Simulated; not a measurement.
# Optical response of a layer of Ba2SrP2 (model structure), part 2 of 2

Aim: how much light one layer of Ba2SrP2 (model structure) absorbs, and at which energies. The cell was made here by substitution or stacking, whether or not such a phase is known.

DFT, PBE, plane-wave PAW, default files, scalar-relativistic, independent-particle optical response without local fields.

So far: Set-up; Relaxation.

## Step 3: Ground state and bands

First the ground state: is it a metal or has it a gap?

This step: DFT, PBE, plane-wave PAW, default files, scalar-relativistic, ground state.

The cell differs from the one that the last finished run ended in (c 36.834 → 21.420 Å).

input.yaml

```yaml
crystal:
  lattice:
    - [4.6975974202, 3.2e-09, 0.0]
    - [-2.3487987128, 4.068238701, 0.0]
    - [0.0, 0.0, 21.42]
  atoms:
    - { symbol: Ba, position: [0.0, 0.0, 0.3501872112] }
    - { symbol: Ba, position: [0.3333333333, 0.6666666667, 0.6498127888] }
    - { symbol: Sr, position: [0.6666666667, 0.3333333333, 0.5] }
    - { symbol: P, position: [0.0, 0.0, 0.5862630805] }
    - { symbol: P, position: [0.3333333333, 0.6666666667, 0.4137369195] }
kpoints:
  mp_grid: { grid: [7, 7, 1] }
  band_path:
    path:
      - [0.0, 0.0, 0.0]
      - [0.5, 0.0, 0.0]
      - [0.33333333, 0.33333333, 0.0]
      - [0.0, 0.0, 0.0]
    npoints: 20
scf:
  occupations: { method: fermi_dirac, width: 0.05 }
  n_extra_bands: 9
hamiltonian:
  xc: pbe
  pseudopotentials: { kind: paw }
output:
  forces: true
  stress: true
  populations: true
  write_bands: true
```

The run is started by

```console
dft run input.yaml --threads 4 --pin off --max-ram 8192MiB --backend cpu --events-out ev --progress --plain --runs-dir out
```

Numbers of over 12 decimals in the logs are rounded to 6 here.

Output:

```text
[...]
Crystal: 5 atoms, lattice volume = 409.356 Å³
Basis set: ecut = 420 eV, 7985 PW (Γ), exchange–correlation on 64×64×288 points (8 copies of the dense FFT grid, shifted against one another)
Bands: 29, of which v1, the nominal top of the filled ones, is band 20 counted from 1 (19 counted from 0)
Symmetry: 12 space group operations
[...]
k-points: 8 of 49
[...]
SCF iter   1: F=—  HF=-16959.172216 eV  |F-HF|=—  |Δ(HF+E_count)|=         —  Δρ=1.08e-3  dr2=6.23e-2  ethr=1.77e-3  ⟨swp⟩=15.4  Hψ=2003  notcnv=0  defer=1
[...]
SCF iter   7: F=-16959.166082 eV  HF=-16959.166082 eV  |F-HF|=2.17e-8  |Δ(HF+E_count)|=   3.99e-7  Δρ=2.04e-6  dr2=3.22e-8  ethr=2.50e-10  ⟨swp⟩=16.6  Hψ=1664  notcnv=0
SCF 1 converged in 7 iterations: F = -16959.166082 eV  dr2 = 3.22e-8
[...]
NSCF: frozen V_eff on 61 k-points
SCF converged after 7 iterations
Free energy (F): -16959.166082 eV
[...]
Internal energy: -16959.161449 eV  (E = F + TS)
E sigma→0 (E₀):  -16959.163766 eV
Entropy (-TS):   -0.004633 eV (-0.927 meV/atom)
Fermi energy:    1.908381 eV
[...]
--- Forces (eV/Å), atoms counted from 1 ---
  atom   1  Ba    -0.00000000    -0.00000000     0.00909228
  atom   2  Ba     0.00000000     0.00000000    -0.00909228
  atom   3  Sr     0.00000000    -0.00000000     0.00000000
  atom   4  P     -0.00000000     0.00000000     0.00656688
  atom   5  P      0.00000000    -0.00000000    -0.00656688
  max |Σ_I F_I| component: 5.20e-18 eV/Å
--- Stress (GPa, compression-positive) ---
        0.020970       0.000000       0.000000
       -0.000000       0.020970       0.000000
        0.000000       0.000000      -0.014075
  P = ⅓ Tr σ = 0.0093 GPa (0.093 kbar)
--- Band table (eV; the first three rows and the last of 8) ---
  k-point 0: bands = [... 16 lower, 1.1240, 1.1240, 1.4955, 1.4955, 1.9620, 2.2537, 3.3588, 4.2976, ... 5 higher]
  k-point 1: bands = [... 16 lower, 1.0877, 1.1975, 1.4321, 1.5289, 2.2566, 2.3858, 3.5852, 4.3277, ... 5 higher]
  k-point 2: bands = [... 16 lower, 0.8993, 1.3469, 1.5754, 1.6050, 2.6861, 2.7371, 3.8306, 3.9998, ... 5 higher]
  k-point 7: bands = [... 16 lower, 1.1825, 1.2938, 1.3921, 1.5991, 3.4971, 3.5215, 3.7681, 3.9782, ... 5 higher]
--- Löwdin populations: 5 sites ---
  site symbol       q [e]
     0     Ba      8.5084
     1     Ba      8.5084
     2     Sr      8.5133
     3      P      6.6805
     4      P      6.6805
  spilling = 0.027722 (of n_electrons = 40.000000)
```

Wall time 4.3 s (4 threads of Intel Xeon Platinum 8488C (Sapphire Rapids), shared host); peak memory 0.91 GiB.

This step gave:

```
free energy                  : -16959.1661 eV
Fermi energy                 : 1.908 eV
gap by band count            : 0.2987 eV
electrons                    : 40
symmetry operations          : 12
gap on the path              : 0.2841 eV
least direct gap on the path : 0.4664 eV
```

There is a gap, 0.28 eV on the path, so no carriers' term is needed. The cell is left with forces up to 0.01 eV/Å after its relaxation.

The electronic bands at the labelled points (eV, zero at the Fermi level; v1 is the highest filled band, c1 the lowest empty one):

```
point     v4     v3     v2     v1    c1    c2    c3    c4
    Γ  -0.78  -0.78  -0.41  -0.41  0.05  0.34  1.45  2.39
    M  -0.64  -0.46  -0.31  -0.24  1.43  1.46  1.64  2.14
    K  -0.81  -0.63  -0.40  -0.40  1.61  1.67  1.98  1.98
    Γ  -0.78  -0.78  -0.41  -0.41  0.05  0.34  1.45  2.39
```

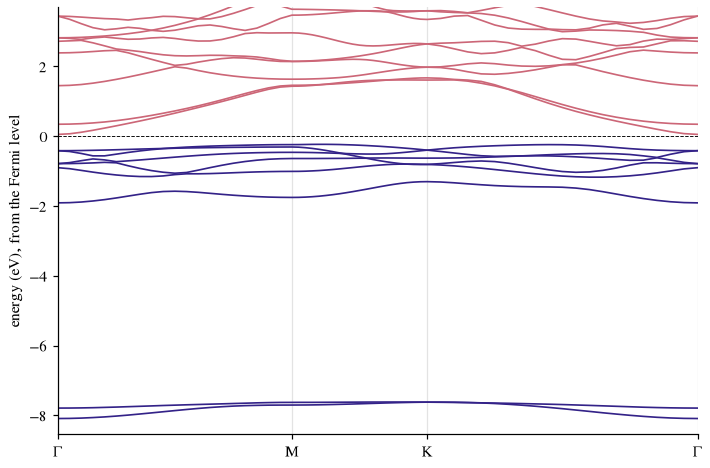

Electronic bands along the path; lines of filled and empty bands in two colours.

## Step 4: Spectrum

The spectrum is a sum over vertical transitions between filled and empty bands at the fixed density, so many empty bands are needed.

This step: DFT, PBE, plane-wave PAW, default files, scalar-relativistic, independent-particle optical response without local fields.

input.yaml, the sections that differ from step 3:

```yaml
kpoints:
  mp_grid: { grid: [7, 7, 1] }
scf:
  occupations: { method: gaussian, width: 0.02 }
output:
  optics:
    e_range: [0, 20]
    de: 0.05
    sigma: 0.05
    nscf_kmesh: { grid: [9, 9, 1] }
    bands: { spectra_wanted_up_to: 20 }
# crystal, hamiltonian: as in step 3
```

Output:

```text
[...]
Crystal: 5 atoms, lattice volume = 409.356 Å³
Basis set: ecut = 420 eV, 7985 PW (Γ)
Bands: 25, of which v1, the nominal top of the filled ones, is band 20 counted from 1 (19 counted from 0)
Symmetry: 12 space group operations
[...]
k-points: 8 of 49
[...]
SCF iter   1: F=—  HF=-16959.172365 eV  |F-HF|=—  |Δ(HF+E_count)|=         —  Δρ=1.10e-3  dr2=6.67e-2  ethr=1.77e-3  ⟨swp⟩=15.8  Hψ=1615  notcnv=0
[...]
SCF iter  11: F=-16959.164859 eV  HF=-16959.164859 eV  |F-HF|=1.09e-11  |Δ(HF+E_count)|=  2.18e-11  Δρ=9.38e-9  dr2=6.45e-13  ethr=1.00e-12  ⟨swp⟩=12.4  Hψ=784  notcnv=0
SCF 1 converged in 11 iterations: F = -16959.164859 eV  dr2 = 6.45e-13
[...]
output.optics: what the bands over the 155 summed would add to eps1, eps2 and the energy-loss function is held between a lower and an upper bound (6 Lanczos steps). eps1, eps2 and their loss function (loss_summed_bands) are given on every row as the summed bands alone make them. Along an axis, on a row where the two bounds hold the loss function to about 1 % of the greater of itself and 0.5 % of |1/eps|, its cell (loss_completed) is given, with the completed eps1 and eps2 that it is formed of (a cell that is left empty reads nan in the table and null in the record). The two bounds hold it so along every axis on all 401 rows up to 20.000 eV. [rest of the remark cut]
SCF converged after 11 iterations
Free energy (F): -16959.164859 eV
[...]
Internal energy: -16959.164859 eV  (E = F + TS)
E sigma→0 (E₀):  -16959.164859 eV
Fermi energy:    1.833318 eV
[...]
--- Band table (eV; the first three rows and the last of 8) ---
  k-point 0: bands = [... 16 lower, 1.1506, 1.1506, 1.5221, 1.5221, 1.9730, 2.2656, 3.3898, 4.3127, ... 1 higher]
  k-point 1: bands = [... 16 lower, 1.1123, 1.2241, 1.4575, 1.5555, 2.2688, 2.3973, 3.6170, 4.3514, ... 1 higher]
  k-point 2: bands = [... 16 lower, 0.9246, 1.3736, 1.6020, 1.6311, 2.6983, 2.7486, 3.8548, 4.0259, ... 1 higher]
  k-point 7: bands = [... 16 lower, 1.2088, 1.3200, 1.4182, 1.6254, 3.5133, 3.5386, 3.7851, 3.9954, ... 1 higher]
```

Run time: 89 s. Hardware: 4 threads; peak memory 2.4 GiB.

Numbers from this step:

| Item | Value |
| --- | --- |
| static polarisability along x | 9.227 Å |
| onset (0.5 % absorbance, or the direct gap if higher) | 0.4509 eV |
| strongest absorbance peak | 2.427 eV |
| peak absorbance | 16.11 % |
| least direct gap on the mesh | 0.4509 eV |
| bands summed | 155 |
| spectra valid up to | 22.88 eV |
| program's estimate of the k-sum error in Im epsilon | 0.07 % |
| electrons in the f-sum | 37.34 |

The absorbance of the free sheet, E ∥ x or y has structure finer than the step of the table below, so its rows give means over 1 eV, whole bins alone (the curve runs from 0 to 20 eV). Peaks (eV: height): 2.5: 15.6, 2.6: 14.8, 4.2: 13.8, 4.8: 15.4, 5.0: 15.8, 5.4: 15.6, 17.9: 14.7.

Table of absorbance of the free sheet, E ∥ x or y by photon energy; means over each step:

| photon energy (eV) | absorbance of the free sheet, E ∥ x or y (%) |
| --- | --- |
| 1 | 2.54 |
| 2 | 6.89 |
| 3 | 11.5 |
| 4 | 11.2 |
| 5 | 13.9 |
| 6 | 12.1 |
| 7 | 8.77 |
| 8 | 5.37 |
| 9 | 3.15 |
| 10 | 3.28 |
| 11 | 3.82 |
| 12 | 3.51 |
| 13 | 2.93 |
| 14 | 4.42 |
| 15 | 7.88 |
| 16 | 9.13 |
| 17 | 8.75 |
| 18 | 11.9 |
| 19 | 8.74 |

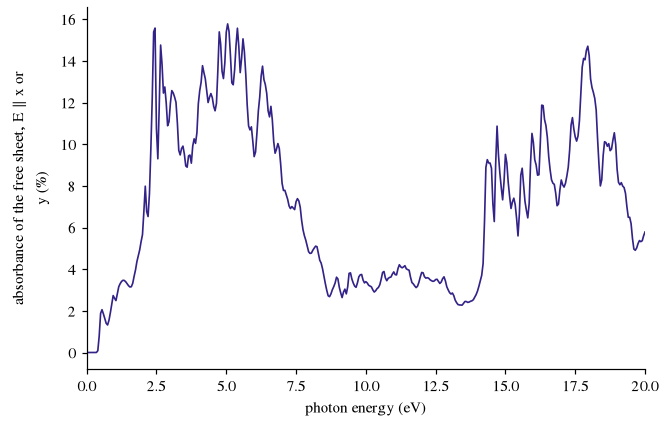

Absorbance of the free sheet, E ∥ x or y against photon energy.

The Im polarisability per area, E ∥ x or y has structure finer than the step of the table below, so its rows give means over 1 eV, whole bins alone (the curve runs from 0 to 20 eV). Peaks (eV: height): 0.5: 6.01, 0.9: 4.65, 2.1: 6.52, 2.4: 12.0, 2.6: 10.3, 4.2: 6.08, 4.8: 6.07.

The Im polarisability per area, E ∥ x or y by photon energy; means over each step:

```
photon energy (eV)  Im polarisability per area, E ∥ x or y (Å)
                 1                                        4.14
                 2                                        5.66
                 3                                        6.97
                 4                                        4.98
                 5                                        5.11
                 6                                        3.66
                 7                                        2.20
                 8                                        1.13
                 9                                       0.567
                10                                       0.535
                11                                       0.568
                12                                       0.477
                13                                       0.367
                14                                       0.523
                15                                       0.901
                16                                       0.990
                17                                       0.889
                18                                        1.19
                19                                       0.799
```

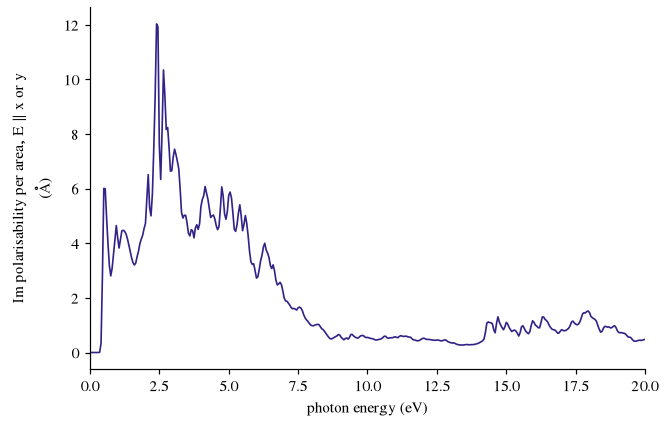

Im polarisability per area, E ∥ x or y, plotted against photon energy.

Table of Re polarisability per area, E ∥ x or y by photon energy:

```
photon energy (eV)  Re polarisability per area, E ∥ x or y (Å)
                 0                                        9.23
                 2                                        7.83
                 4                                        2.10
                 6                                       -1.58
                 8                                       -1.60
                10                                      -0.619
                12                                      -0.239
                14                                       0.416
                16                                     0.00818
                18                                      -0.554
                20                                      -0.411
```

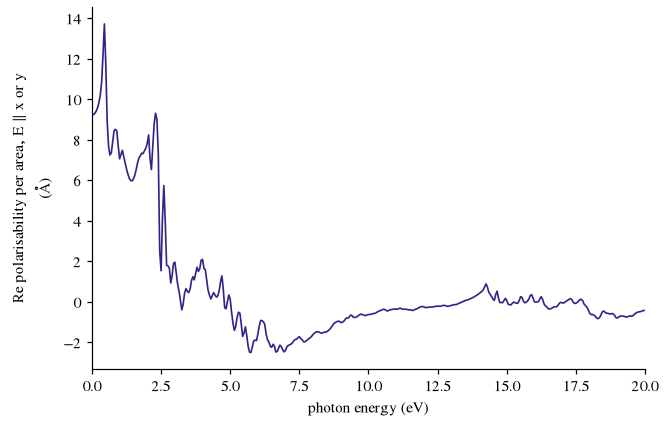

Re polarisability per area, E ∥ x or y, plotted against photon energy.

## Step 5: Results

```yaml
gap_on_the_path: 0.284 eV
least_direct_gap_on_the_path: 0.466 eV
static_polarisability_along_x: 9.23 Å
onset_0p5_absorbance_or_the_direct_gap_if_higher: 0.451 eV
strongest_absorbance_peak: 2.43 eV
peak_absorbance: 16.1 %
```

In words: At this level (PBE, independent particles) the Ba2SrP2 sheet has a static in-plane polarisability of 9.23 Å and absorbs 7.6 % of green light at normal incidence. The gap is indirect (0.28 eV), so absorption without phonons can begin only at the direct gap of 0.47 eV. In the base run the highest peak of the absorbance is 16.1 % of normally incident light, at 2.43 eV (E ∥ x, up to 20 eV). Excitons and phonon-assisted transitions are missing, and so are local fields; PBE gaps are as a rule too small, which pulls the onset down and the polarisability up. In the base run ε includes the program's bounded estimate of what the bands above those summed add. Spin-orbit coupling is left out although heavy atoms are present. In the base run the cell is 21.4 Å high, and the in-plane polarisability is (ε − 1) times that height over 4π; a run in another cell uses its own height. Besides steps told in other documents, this task had 1 step that ran out of time; those not told in a step above aren't shown.

[Logs are printed without paths, hosts, clocks, repeated set-up lines and the standing remarks that a program may print on its own settings, such as how far it seeks lower states.]

[Hosts, paths, dates, database ids (printed as entryN), source tags and the programs' standing remarks are cut or masked in the printed files.]
